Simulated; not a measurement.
## LiMgVO4 (Cmcm): V_O (site 1), q = +2

One charge state (+2) of a vacancy in LiMgVO4 (Cmcm), run in a cell of 56 host atoms with 1 O taken out.

Main program and level: unnamed code; plane-wave PAW DFT, PBEsol; relaxation and single points of a defect supercell at fixed charge in a uniform background.

## Step 1: Starting point

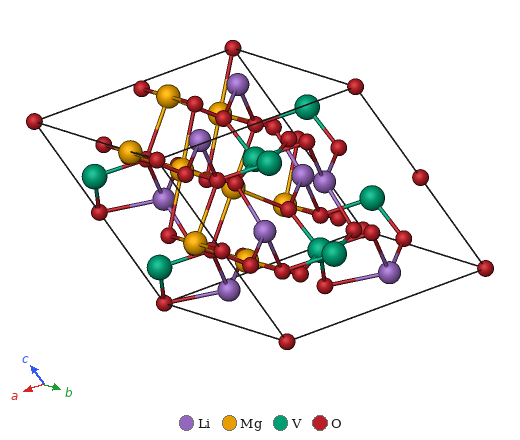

The cell as given, from a free direction (lithium purple, magnesium orange, vanadium teal, oxygen red). Bonds to atoms that aren't drawn are left out. Some periodic images of atoms are drawn too.

The cell holds 55 atoms: 8 Li, 8 Mg, 8 V and 31 O. Its edges and angles: a = 10.594 Å, b = 8.385 Å, c = 10.248 Å, α = 68.5°, β = 47.4°, γ = 64.1°. It derives from LiMgVO4 (space group Cmcm). Nearest the centre at fractional (0.758, 0.492, 0.262): V23 at 1.75 Å, Li7 at 2.08 Å, Mg15 at 2.12 Å, Mg9 at 2.12 Å, O51 at 2.75 Å, O38 at 2.82 Å, O43 at 2.82 Å, O48 at 2.86 Å. The cell carries charge +2.

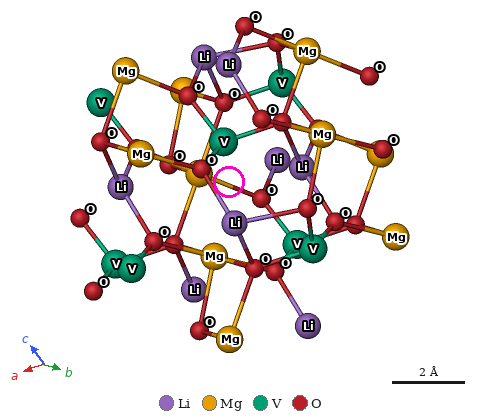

The atoms within 5 Å of the centre. A ring marks the centre wherever it is empty.

Known beforehand: the electronic dielectric constant, (3.63, 3.69, 3.60), and the static one, (12.15, 8.58, 7.38), from a response run on this crystal (DFPT, PBEsol) at that run's own cell.

The cell's shortest repeat is 8.4 Å.

## Step 2: Relaxation, PBEsol

Random displacements of about 0.05 Å break the site symmetry at the start, so that the relaxation can reach a distorted minimum if there is one. Forces are taken at one point at (¼, ¼, ¼). The cell holds 2 electrons fewer than the neutral one, with a uniform background that keeps it neutral on the whole.

The input, qp2.relax/input.yaml:

```yaml
crystal:
  lattice:
    - [0.0, 8.5717248, 6.22503206]
    - [5.61714234, 0.0, 6.22503206]
    - [5.61714234, 8.5717248, 0.0]
  atoms:
    - { symbol: Li, position: [0.4561773, 0.2938227, 0.2061773] }
    - { symbol: Li, position: [0.4561773, 0.2938227, 0.7061773] }
    - { symbol: Li, position: [0.9561773, 0.7938227, 0.2061773] }
    - { symbol: Li, position: [0.9561773, 0.7938227, 0.7061773] }
    - { symbol: Li, position: [0.0438227, 0.2061773, 0.2938227] }
    - { symbol: Li, position: [0.0438227, 0.2061773, 0.7938227] }
    - { symbol: Li, position: [0.5438227, 0.7061773, 0.2938227] }
    - { symbol: Li, position: [0.5438227, 0.7061773, 0.7938227] }
    - { symbol: Mg, position: [0.0, 0.5, 0.0] }
    - { symbol: Mg, position: [0.0, 0.5, 0.5] }
    - { symbol: Mg, position: [0.5, 0.0, 0.0] }
    - { symbol: Mg, position: [0.5, 0.0, 0.5] }
    - { symbol: Mg, position: [0.25, 0.75, 0.25] }
    - { symbol: Mg, position: [0.25, 0.75, 0.75] }
    - { symbol: Mg, position: [0.75, 0.25, 0.25] }
    - { symbol: Mg, position: [0.75, 0.25, 0.75] }
    - { symbol: V, position: [0.30234376, 0.44765624, 0.05234376] }
    - { symbol: V, position: [0.30234376, 0.44765624, 0.55234376] }
    - { symbol: V, position: [0.80234376, 0.94765624, 0.05234376] }
    - { symbol: V, position: [0.80234376, 0.94765624, 0.55234376] }
    - { symbol: V, position: [0.19765624, 0.05234376, 0.44765624] }
    - { symbol: V, position: [0.19765624, 0.05234376, 0.94765624] }
    - { symbol: V, position: [0.69765624, 0.55234376, 0.44765624] }
    - { symbol: V, position: [0.69765624, 0.55234376, 0.94765624] }
    - { symbol: O, position: [0.35567399, 0.61446977, 0.38553023] }
    - { symbol: O, position: [0.35567399, 0.61446977, 0.88553023] }
    - { symbol: O, position: [0.85567399, 0.11446977, 0.38553023] }
    - { symbol: O, position: [0.85567399, 0.11446977, 0.88553023] }
    - { symbol: O, position: [0.25754378, 0.99245622, 0.26235582] }
    - { symbol: O, position: [0.25754378, 0.99245622, 0.76235582] }
    - { symbol: O, position: [0.75754378, 0.49245622, 0.76235582] }
    - { symbol: O, position: [0.24245622, 0.50754378, 0.23764418] }
    - { symbol: O, position: [0.24245622, 0.50754378, 0.73764418] }
    - { symbol: O, position: [0.74245622, 0.00754378, 0.23764418] }
    - { symbol: O, position: [0.74245622, 0.00754378, 0.73764418] }
    - { symbol: O, position: [0.36446977, 0.10567399, 0.39432601] }
    - { symbol: O, position: [0.36446977, 0.10567399, 0.89432601] }
    - { symbol: O, position: [0.86446977, 0.60567399, 0.39432601] }
    - { symbol: O, position: [0.86446977, 0.60567399, 0.89432601] }
    - { symbol: O, position: [0.14432601, 0.88553023, 0.11446977] }
    - { symbol: O, position: [0.14432601, 0.88553023, 0.61446977] }
    - { symbol: O, position: [0.64432601, 0.38553023, 0.11446977] }
    - { symbol: O, position: [0.64432601, 0.38553023, 0.61446977] }
    - { symbol: O, position: [0.48764418, 0.26235582, 0.49245622] }
    - { symbol: O, position: [0.48764418, 0.26235582, 0.99245622] }
    - { symbol: O, position: [0.98764418, 0.76235582, 0.49245622] }
    - { symbol: O, position: [0.98764418, 0.76235582, 0.99245622] }
    - { symbol: O, position: [0.01235582, 0.23764418, 0.00754378] }
    - { symbol: O, position: [0.01235582, 0.23764418, 0.50754378] }
    - { symbol: O, position: [0.51235582, 0.73764418, 0.00754378] }
    - { symbol: O, position: [0.51235582, 0.73764418, 0.50754378] }
    - { symbol: O, position: [0.13553023, 0.39432601, 0.10567399] }
    - { symbol: O, position: [0.13553023, 0.39432601, 0.60567399] }
    - { symbol: O, position: [0.63553023, 0.89432601, 0.10567399] }
    - { symbol: O, position: [0.63553023, 0.89432601, 0.60567399] }
  host:
    repeats: [1, 1, 1]
    atoms:
      - { symbol: Li, position: [0.4561773, 0.2938227, 0.2061773] }
      - { symbol: Li, position: [0.4561773, 0.2938227, 0.7061773] }
      # ... 54 more atoms of the perfect host
total_charge: 2
basis:
  ecutwfc: 420
  xc_grid: 2
hamiltonian:
  xc: pbesol
kpoints:
  mp_grid: { grid: [1, 1, 1], shift: [0.25, 0.25, 0.25] }
scf:
  occupations: { method: fixed }
  max_iter: 100
output:
  forces: true
  charged_corrections:
    epsilon: [3.63, 3.69, 3.6]
    static_epsilon: [12.15, 8.58, 7.38]
    defect_position: [0.757544, 0.492456, 0.262356]
relax:
  f_tol: 0.02
  max_steps: 80
  random_displacement: { amplitude: 0.05, seed: 4612 }
checkpoint:
  write: "../qp2.relax.run"
  compress: false
  write_wavefunctions: true
  write_every: 100000
```

Run with:

```sh
$ dft run input.yaml --threads 4 --pin off --max-ram 7536MiB --backend cpu --events-out ev --progress --plain --runs-dir out
```

Numbers of over 12 decimals in the logs are rounded to 6 here.

Log:

```text
[... repeated set-up lines and file paths are left out, and long positions are rounded to six places ...]
Engine: dft, aarch64-unknown-linux-gnu
Pseudopotentials: kind: paw
Pseudopotential: Li, paw, valence charge 3, recommended cutoff 420 eV (normal), Li.paw
Pseudopotential: Mg, paw, valence charge 10, recommended cutoff 420 eV (normal), Mg.paw
Pseudopotential: V, paw, valence charge 13, recommended cutoff 420 eV (normal), V.paw
Pseudopotential: O, paw, valence charge 6, recommended cutoff 420 eV (normal), O.paw
Functional definition: PBEsol
  exchange = pbesol_x
  correlation = pbesol_c
Crystal: 55 atoms, lattice volume = 599.453 Å³
Basis set: ecut = 420 eV, 11639 PW (Γ), exchange–correlation on 144×120×144 points (8 copies of the dense FFT grid, shifted against one another)
Bands: 251, of which v1, the nominal top of the filled ones, is band 196 counted from 1 (195 counted from 0)
Symmetry: 1 space group operations
k-points: 1
Non-local potential: Li, projectors of the file, l = 0: 3, l = 1: 2, l = 2: 1
Non-local potential: Mg, projectors of the file, l = 0: 3, l = 1: 2, l = 2: 1
Non-local potential: V, projectors of the file, l = 0: 3, l = 1: 2, l = 2: 3, l = 3: 1
Non-local potential: O, projectors of the file, l = 0: 2, l = 1: 2, l = 2: 1
PAW form: soft (Blöchl's): semilocal exchange-correlation on the pseudo side does not see the compensation charge
PAW frozen core: Mg, regenerated for the run's functional, and the local potential with it (the file was generated under x = pbe(κ = 0.804, μ = 0.219515), c = pbe(β = 0.066725))
PAW frozen core: V, regenerated for the run's functional, and the local potential with it (the file was generated under x = pbe(κ = 0.804, μ = 0.219515), c = pbe(β = 0.066725))
PAW frozen core: O, regenerated for the run's functional, and the local potential with it (the file was generated under x = pbe(κ = 0.804, μ = 0.219515), c = pbe(β = 0.066725))
PAW one-centre angular grid: Li, 110 points (default); XC on 64 Gauss nodes
PAW one-centre angular grid: Mg, 110 points (default); XC on 64 Gauss nodes
PAW one-centre angular grid: V, 590 points (default); XC on 64 Gauss nodes
PAW one-centre angular grid: O, 110 points (default); XC on 64 Gauss nodes
Initial density: superposition of atomic densities (neutral atoms scaled as one to the charged cell's electrons: chi_scale 0, normalization atom), corrected by the library's trained network
Initial wavefunctions: pseudopotential atomic-orbital guess
Functional: x = pbesol(κ = 0.804, μ = 0.123457), c = pbesol(β = 0.046)
SCF iter   1: F=—  HF=-57460.318304 eV  |F-HF|=—  |Δ(HF+E_count)|=         —  Δρ=2.71e-2  dr2=8.59e0  ethr=1.77e-3  ⟨swp⟩=4.0  Hψ=785  notcnv=0  defer=51
preconditioner: auto → Resta (q_TF=auto, 2.542 Å⁻¹)  ε∞=5.7  [insulator: Δε(μ)=1.657 eV  Ē_g=11.049 eV  n_scr=174 (ndim 8)  ℏωp=23.9 eV  f_vac=0.013  ε∞_Penn≈5.7]
SCF iter   2: F=—  HF=-57459.587713 eV  |F-HF|=—  |Δ(HF+E_count)|=   7.31e-1  Δρ=2.94e-2  dr2=6.09e0  ethr=1.77e-3  ⟨swp⟩=4.0  Hψ=454  notcnv=0  defer=52
SCF iter   3: F=—  HF=-57458.864764 eV  |F-HF|=—  |Δ(HF+E_count)|=   7.23e-1  Δρ=9.59e-3  dr2=1.65e0  ethr=1.55e-3  ⟨swp⟩=2.0  Hψ=559  notcnv=0  defer=52
SCF iter   4: F=—  HF=-57458.866543 eV  |F-HF|=—  |Δ(HF+E_count)|=   1.78e-3  Δρ=2.56e-2  dr2=5.22e0  ethr=4.21e-4  ⟨swp⟩=3.0  Hψ=374  notcnv=0  defer=53  recentre
SCF iter   5: F=—  HF=-57458.522168 eV  |F-HF|=—  |Δ(HF+E_count)|=   3.44e-1  Δρ=3.90e-3  dr2=1.91e-1  ethr=4.21e-4  ⟨swp⟩=3.0  Hψ=427  notcnv=0  defer=53
SCF iter   6: F=—  HF=-57458.491151 eV  |F-HF|=—  |Δ(HF+E_count)|=   3.10e-2  Δρ=1.86e-3  dr2=2.36e-2  ethr=4.87e-5  ⟨swp⟩=3.0  Hψ=296  notcnv=0  defer=53
SCF iter   7: F=—  HF=-57458.489022 eV  |F-HF|=—  |Δ(HF+E_count)|=   2.13e-3  Δρ=9.67e-4  dr2=7.38e-3  ethr=6.01e-6  ⟨swp⟩=2.0  Hψ=296  notcnv=0  defer=53
SCF iter   8: F=—  HF=-57458.489554 eV  |F-HF|=—  |Δ(HF+E_count)|=   5.32e-4  Δρ=6.16e-4  dr2=2.39e-3  ethr=1.88e-6  ⟨swp⟩=3.0  Hψ=439  notcnv=0  defer=53
SCF iter   9: F=—  HF=-57458.489515 eV  |F-HF|=—  |Δ(HF+E_count)|=   3.88e-5  Δρ=2.93e-4  dr2=6.05e-4  ethr=6.10e-7  ⟨swp⟩=2.0  Hψ=342  notcnv=0  defer=53
SCF iter  10: F=—  HF=-57458.489540 eV  |F-HF|=—  |Δ(HF+E_count)|=   2.49e-5  Δρ=1.50e-4  dr2=1.66e-4  ethr=1.54e-7  ⟨swp⟩=2.0  Hψ=292  notcnv=0  defer=53
SCF iter  11: F=—  HF=-57458.489547 eV  |F-HF|=—  |Δ(HF+E_count)|=   7.08e-6  Δρ=9.56e-5  dr2=7.04e-5  ethr=4.23e-8  ⟨swp⟩=2.0  Hψ=340  notcnv=0  defer=53
SCF iter  12: F=—  HF=-57458.489544 eV  |F-HF|=—  |Δ(HF+E_count)|=   3.46e-6  Δρ=3.88e-5  dr2=1.12e-5  ethr=1.80e-8  ⟨swp⟩=2.0  Hψ=293  notcnv=0  defer=53
SCF iter  13: F=—  HF=-57458.489547 eV  |F-HF|=—  |Δ(HF+E_count)|=   2.53e-6  Δρ=3.65e-5  dr2=1.22e-5  ethr=2.55e-9  ⟨swp⟩=3.0  Hψ=623  notcnv=0
SCF iter  14: F=-57458.489545 eV  HF=-57458.489546 eV  |F-HF|=1.51e-6  |Δ(HF+E_count)|=   3.97e-8  Δρ=1.80e-5  dr2=2.39e-6  ethr=2.55e-9  ⟨swp⟩=2.0  Hψ=620  notcnv=0
SCF 1 converged in 14 iterations: F = -57458.489545 eV  dr2 = 2.39e-6
  greatest PAW one-centre occupation: 1.000 electrons in one spin orbital (limit 2), on the Mg atom at site 12 (counted from 0), in its partial waves of l = 0
relax step   1: F+E_penalty+E_count = -57458.48954496 eV  Δ(F+E_penalty+E_count) = +0.000e0 eV  max|allowed force component| = 4.736e0 eV/Å  Δτ_max = 0.0000 Å  (14 SCF iters, dr2 threshold 1.00e-5 eV, accepted)
[... the SCF cycles and remarks between the steps are left out from here to the last step ...]
relax step   2: F+E_penalty+E_count = -57460.60276919 eV  Δ(F+E_penalty+E_count) = -2.113e0 eV  max|allowed force component| = 2.357e0 eV/Å  Δτ_max = 0.1991 Å  (9 SCF iters, dr2 threshold 1.00e-4 eV, accepted)
relax step   3: F+E_penalty+E_count = -57461.48349823 eV  Δ(F+E_penalty+E_count) = -8.807e-1 eV  max|allowed force component| = 5.728e-1 eV/Å  Δτ_max = 0.1993 Å  (8 SCF iters, dr2 threshold 1.00e-4 eV, accepted)
relax step   4: F+E_penalty+E_count = -57461.67970983 eV  Δ(F+E_penalty+E_count) = -1.962e-1 eV  max|allowed force component| = 2.838e-1 eV/Å  Δτ_max = 0.1949 Å  (8 SCF iters, dr2 threshold 2.05e-5 eV, accepted)
relax step   5: F+E_penalty+E_count = -57461.75493572 eV  Δ(F+E_penalty+E_count) = -7.523e-2 eV  max|allowed force component| = 1.817e-1 eV/Å  Δτ_max = 0.1517 Å  (9 SCF iters, dr2 threshold 5.03e-6 eV, accepted)
relax step   6: F+E_penalty+E_count = -57461.77354198 eV  Δ(F+E_penalty+E_count) = -1.861e-2 eV  max|allowed force component| = 9.644e-2 eV/Å  Δτ_max = 0.0365 Å  (7 SCF iters, dr2 threshold 8.10e-6 eV, accepted)
relax step   7: F+E_penalty+E_count = -57461.78261297 eV  Δ(F+E_penalty+E_count) = -9.071e-3 eV  max|allowed force component| = 7.637e-2 eV/Å  Δτ_max = 0.0478 Å  (8 SCF iters, dr2 threshold 2.62e-6 eV, accepted)
relax step   8: F+E_penalty+E_count = -57461.78529642 eV  Δ(F+E_penalty+E_count) = -2.683e-3 eV  max|allowed force component| = 1.093e-1 eV/Å  Δτ_max = 0.0917 Å  (9 SCF iters, dr2 threshold 1.64e-6 eV, accepted)
relax step   9: F+E_penalty+E_count = -57461.78694160 eV  Δ(F+E_penalty+E_count) = -1.645e-3 eV  max|allowed force component| = 2.625e-2 eV/Å  Δτ_max = 0.0111 Å  (7 SCF iters, dr2 threshold 7.49e-6 eV, accepted)
relax step  10: F+E_penalty+E_count = -57461.78708121 eV  Δ(F+E_penalty+E_count) = -1.396e-4 eV  max|allowed force component| = 3.217e-2 eV/Å  Δτ_max = 0.0210 Å  (10 SCF iters, accepted)
relax step  11: F+E_penalty+E_count = -57461.78759472 eV  Δ(F+E_penalty+E_count) = -5.135e-4 eV  max|allowed force component| = 2.298e-2 eV/Å  Δτ_max = 0.0080 Å  (9 SCF iters, accepted)
SCF iter   1: F=—  HF=-57461.786876 eV  |F-HF|=—  |Δ(HF+E_count)|=         —  Δρ=1.98e-4  dr2=1.89e-4  ethr=5.12e-7  ⟨swp⟩=4.0  Hψ=447  notcnv=0  defer=53
SCF iter   2: F=—  HF=-57461.786845 eV  |F-HF|=—  |Δ(HF+E_count)|=   3.14e-5  Δρ=1.16e-4  dr2=6.09e-5  ethr=4.82e-8  ⟨swp⟩=2.0  Hψ=319  notcnv=0  defer=51
SCF iter   3: F=—  HF=-57461.787686 eV  |F-HF|=—  |Δ(HF+E_count)|=   8.42e-4  Δρ=8.02e-5  dr2=4.37e-5  ethr=1.55e-8  ⟨swp⟩=2.0  Hψ=345  notcnv=0  defer=51
SCF iter   4: F=—  HF=-57461.787682 eV  |F-HF|=—  |Δ(HF+E_count)|=   4.07e-6  Δρ=4.19e-5  dr2=1.23e-5  ethr=1.11e-8  ⟨swp⟩=2.0  Hψ=345  notcnv=0  defer=51
SCF iter   5: F=—  HF=-57461.787681 eV  |F-HF|=—  |Δ(HF+E_count)|=   1.53e-6  Δρ=1.31e-5  dr2=1.03e-6  ethr=3.14e-9  ⟨swp⟩=2.0  Hψ=340  notcnv=0  defer=51
SCF iter   6: F=—  HF=-57461.787681 eV  |F-HF|=—  |Δ(HF+E_count)|=   5.75e-8  Δρ=1.05e-5  dr2=6.98e-7  ethr=2.62e-10  ⟨swp⟩=2.0  Hψ=345  notcnv=0  defer=51
SCF iter   7: F=-57461.787681 eV  HF=-57461.787681 eV  |F-HF|=1.46e-9  |Δ(HF+E_count)|=   1.23e-8  Δρ=3.63e-6  dr2=7.91e-8  ethr=2.55e-11  ⟨swp⟩=2.0  Hψ=786  notcnv=0
SCF 12 converged in 7 iterations: F = -57461.787681 eV  dr2 = 7.91e-8
relax step  12: F+E_penalty+E_count = -57461.78768092 eV  Δ(F+E_penalty+E_count) = -8.620e-5 eV  max|allowed force component| = 5.041e-3 eV/Å  Δτ_max = 0.0039 Å  (7 SCF iters, accepted)
NSCF: frozen V_eff on 1 k-points
the band table was solved once a step of the walk had ended and its energy, with any forces and stress, was formed, with the checks that follow a solve (1011 applications of the Hamiltonian). They found nothing against the state; [...]
SCF converged after 7 iterations
Free energy (F): -57461.787681 eV
Harris-Foulkes:  -57461.787681 eV  (|F-HF|=1.46e-9)
Internal energy: -57461.787681 eV  (E = F + TS)
E sigma→0 (E₀):  -57461.787681 eV
Fermi energy:    5.100912 eV
--- Per-component energies (eV) ---
  E_band       = -5871.299965
  E_kinetic    = 8887.628680
  E_local      = -36460.222876  (includes V_loc(G=0)·N_el)
  E_nonlocal   = 1601.288924
  E_hartree    = 13832.598946
  E_xc         = -3599.660616
  E_vxc        = -4612.396796  (∫ρ·V_xc dr)
  E_paw        = -15794.857285  (= ΣΔE_a)
  E_vpaw       = -2952.875767  (= ΣTr[D̂ρ^β])
  E_aug_tail   = 0.078270  (compensation charges beyond the density's cutoff)
  E_ewald      = -25931.403979
  E_core_change = 2.762256  (= ΣΔE_core)
  E_smearing   = -0.000000  (= −TS)
  E_closure    = -0.000000  (closes the sum)
  E_deformation_potential = 31.023074  (in the stress; not in F)
  Σ components = -57461.787681   (vs F -57461.787681, Δ=0.00e0)
--- Forces (eV/Å), atoms counted from 1 ---
  atom   1  Li    -0.00090246     0.00008296    -0.00041704
  atom   2  Li    -0.00027163     0.00069733    -0.00196824
  [... 4 atoms left out ...]
  atom   7  Li    -0.00135752     0.00010238     0.00002116
  [... 1 atom left out ...]
  atom   9  Mg     0.00058879    -0.00042734    -0.00164288
  [... 5 atoms left out ...]
  atom  15  Mg    -0.00129138    -0.00114620    -0.00061264
  [... 7 atoms left out ...]
  atom  23  V     -0.00066287     0.00096457    -0.00239153
  [... 3 atoms left out ...]
  atom  27  O      0.00336849    -0.00255270     0.00257263
  [... 10 atoms left out ...]
  atom  38  O     -0.00215643     0.00045654    -0.00195716
  [... 4 atoms left out ...]
  atom  43  O     -0.00260083    -0.00016648     0.00051542
  [... 4 atoms left out ...]
  atom  48  O     -0.00063911     0.00070958     0.00111002
  [... 2 atoms left out ...]
  atom  51  O      0.00287405    -0.00154918     0.00022056
  atom  52  O      0.00030591     0.00194850     0.00204087
  [... 3 atoms left out ...]
  max |Σ_I F_I| component: 7.62e-5 eV/Å
--- Charged-cell corrections in eV (Makov–Payne, q = +2.000 e, ε = [12.150, 8.580, 7.380]) ---
  F (periodic)     = -57461.787681  (uncorrected; the corrections below are reported, never added to it)
  E_corr1          = +1.066977  (monopole, q²α_M/2ε̄L, of the cell on which ε is isotropic)
  F Makov-Payne    = -57460.720704  (F + E_corr1; no measured alignment; for a localised charge, not one spread in a band: unchecked)
  no potential alignment in this run, which stands beside a crystal: run the host's input off dft write-host-input, and read the two finished runs by dft place-levels (neither reads a slab, a wire or a sheet, whose cell leaves a vacuum)
--- Band table (eV) ---
  k-point 0: bands = ["-66.8368", "-66.8362", "-66.7993", "-66.7968", [... 243 left out ...] "14.8632", "14.8921", "14.9910", "15.1264"]
--- Relaxed structure (12 steps of the walk, 12 accepted, 0 SCFs on fresh bases) ---
  F+E_penalty+E_count = -57461.78768092 eV   max|allowed force component| = 5.041e-3 eV/Å
  atoms:
    - { symbol: Li, position: [0.452246, 0.294748, 0.207536] }
    - { symbol: Li, position: [0.466191, 0.285104, 0.700256] }
    [... 4 atoms left out ...]
    - { symbol: Li, position: [0.473041, 0.775702, 0.327400] }
    [... 1 atom left out ...]
    - { symbol: Mg, position: [0.036201, 0.487459, -0.041994] }
    [... 5 atoms left out ...]
    - { symbol: Mg, position: [0.761432, 0.213098, 0.232761] }
    [... 7 atoms left out ...]
    - { symbol: V, position: [0.714815, 0.532845, 0.450036] }
    [... 3 atoms left out ...]
    - { symbol: O, position: [0.838449, 0.150505, 0.389244] }
    [... 10 atoms left out ...]
    - { symbol: O, position: [0.854091, 0.607083, 0.418198] }
    [... 4 atoms left out ...]
    - { symbol: O, position: [0.639839, 0.394854, 0.632553] }
    [... 4 atoms left out ...]
    - { symbol: O, position: [0.010803, 0.238264, 0.004922] }
    [... 2 atoms left out ...]
    - { symbol: O, position: [0.537900, 0.710964, 0.486790] }
    - { symbol: O, position: [0.101564, 0.408971, 0.126874] }
    [... 3 atoms left out ...]
```

Run time: 99 s. Hardware: 4 threads of Arm Neoverse V1, shared host; peak memory 1.2 GiB; 6.2 min of CPU time.

[end of part 1 of 2]

[Logs are printed without paths, hosts, clocks, repeated set-up lines and the standing remarks that a program may print on its own settings, such as how far it seeks lower states.]

[Hosts, paths, dates, database ids (printed as entryN), source tags and the programs' standing remarks are cut or masked in the printed files.]

[A defect's name tells the site on which it was built; relaxed atoms can leave that site.]

[For some hosts the program warned that the k-mesh of the response run may be too coarse for force constants and the static dielectric constant; such warnings are not shown here.]
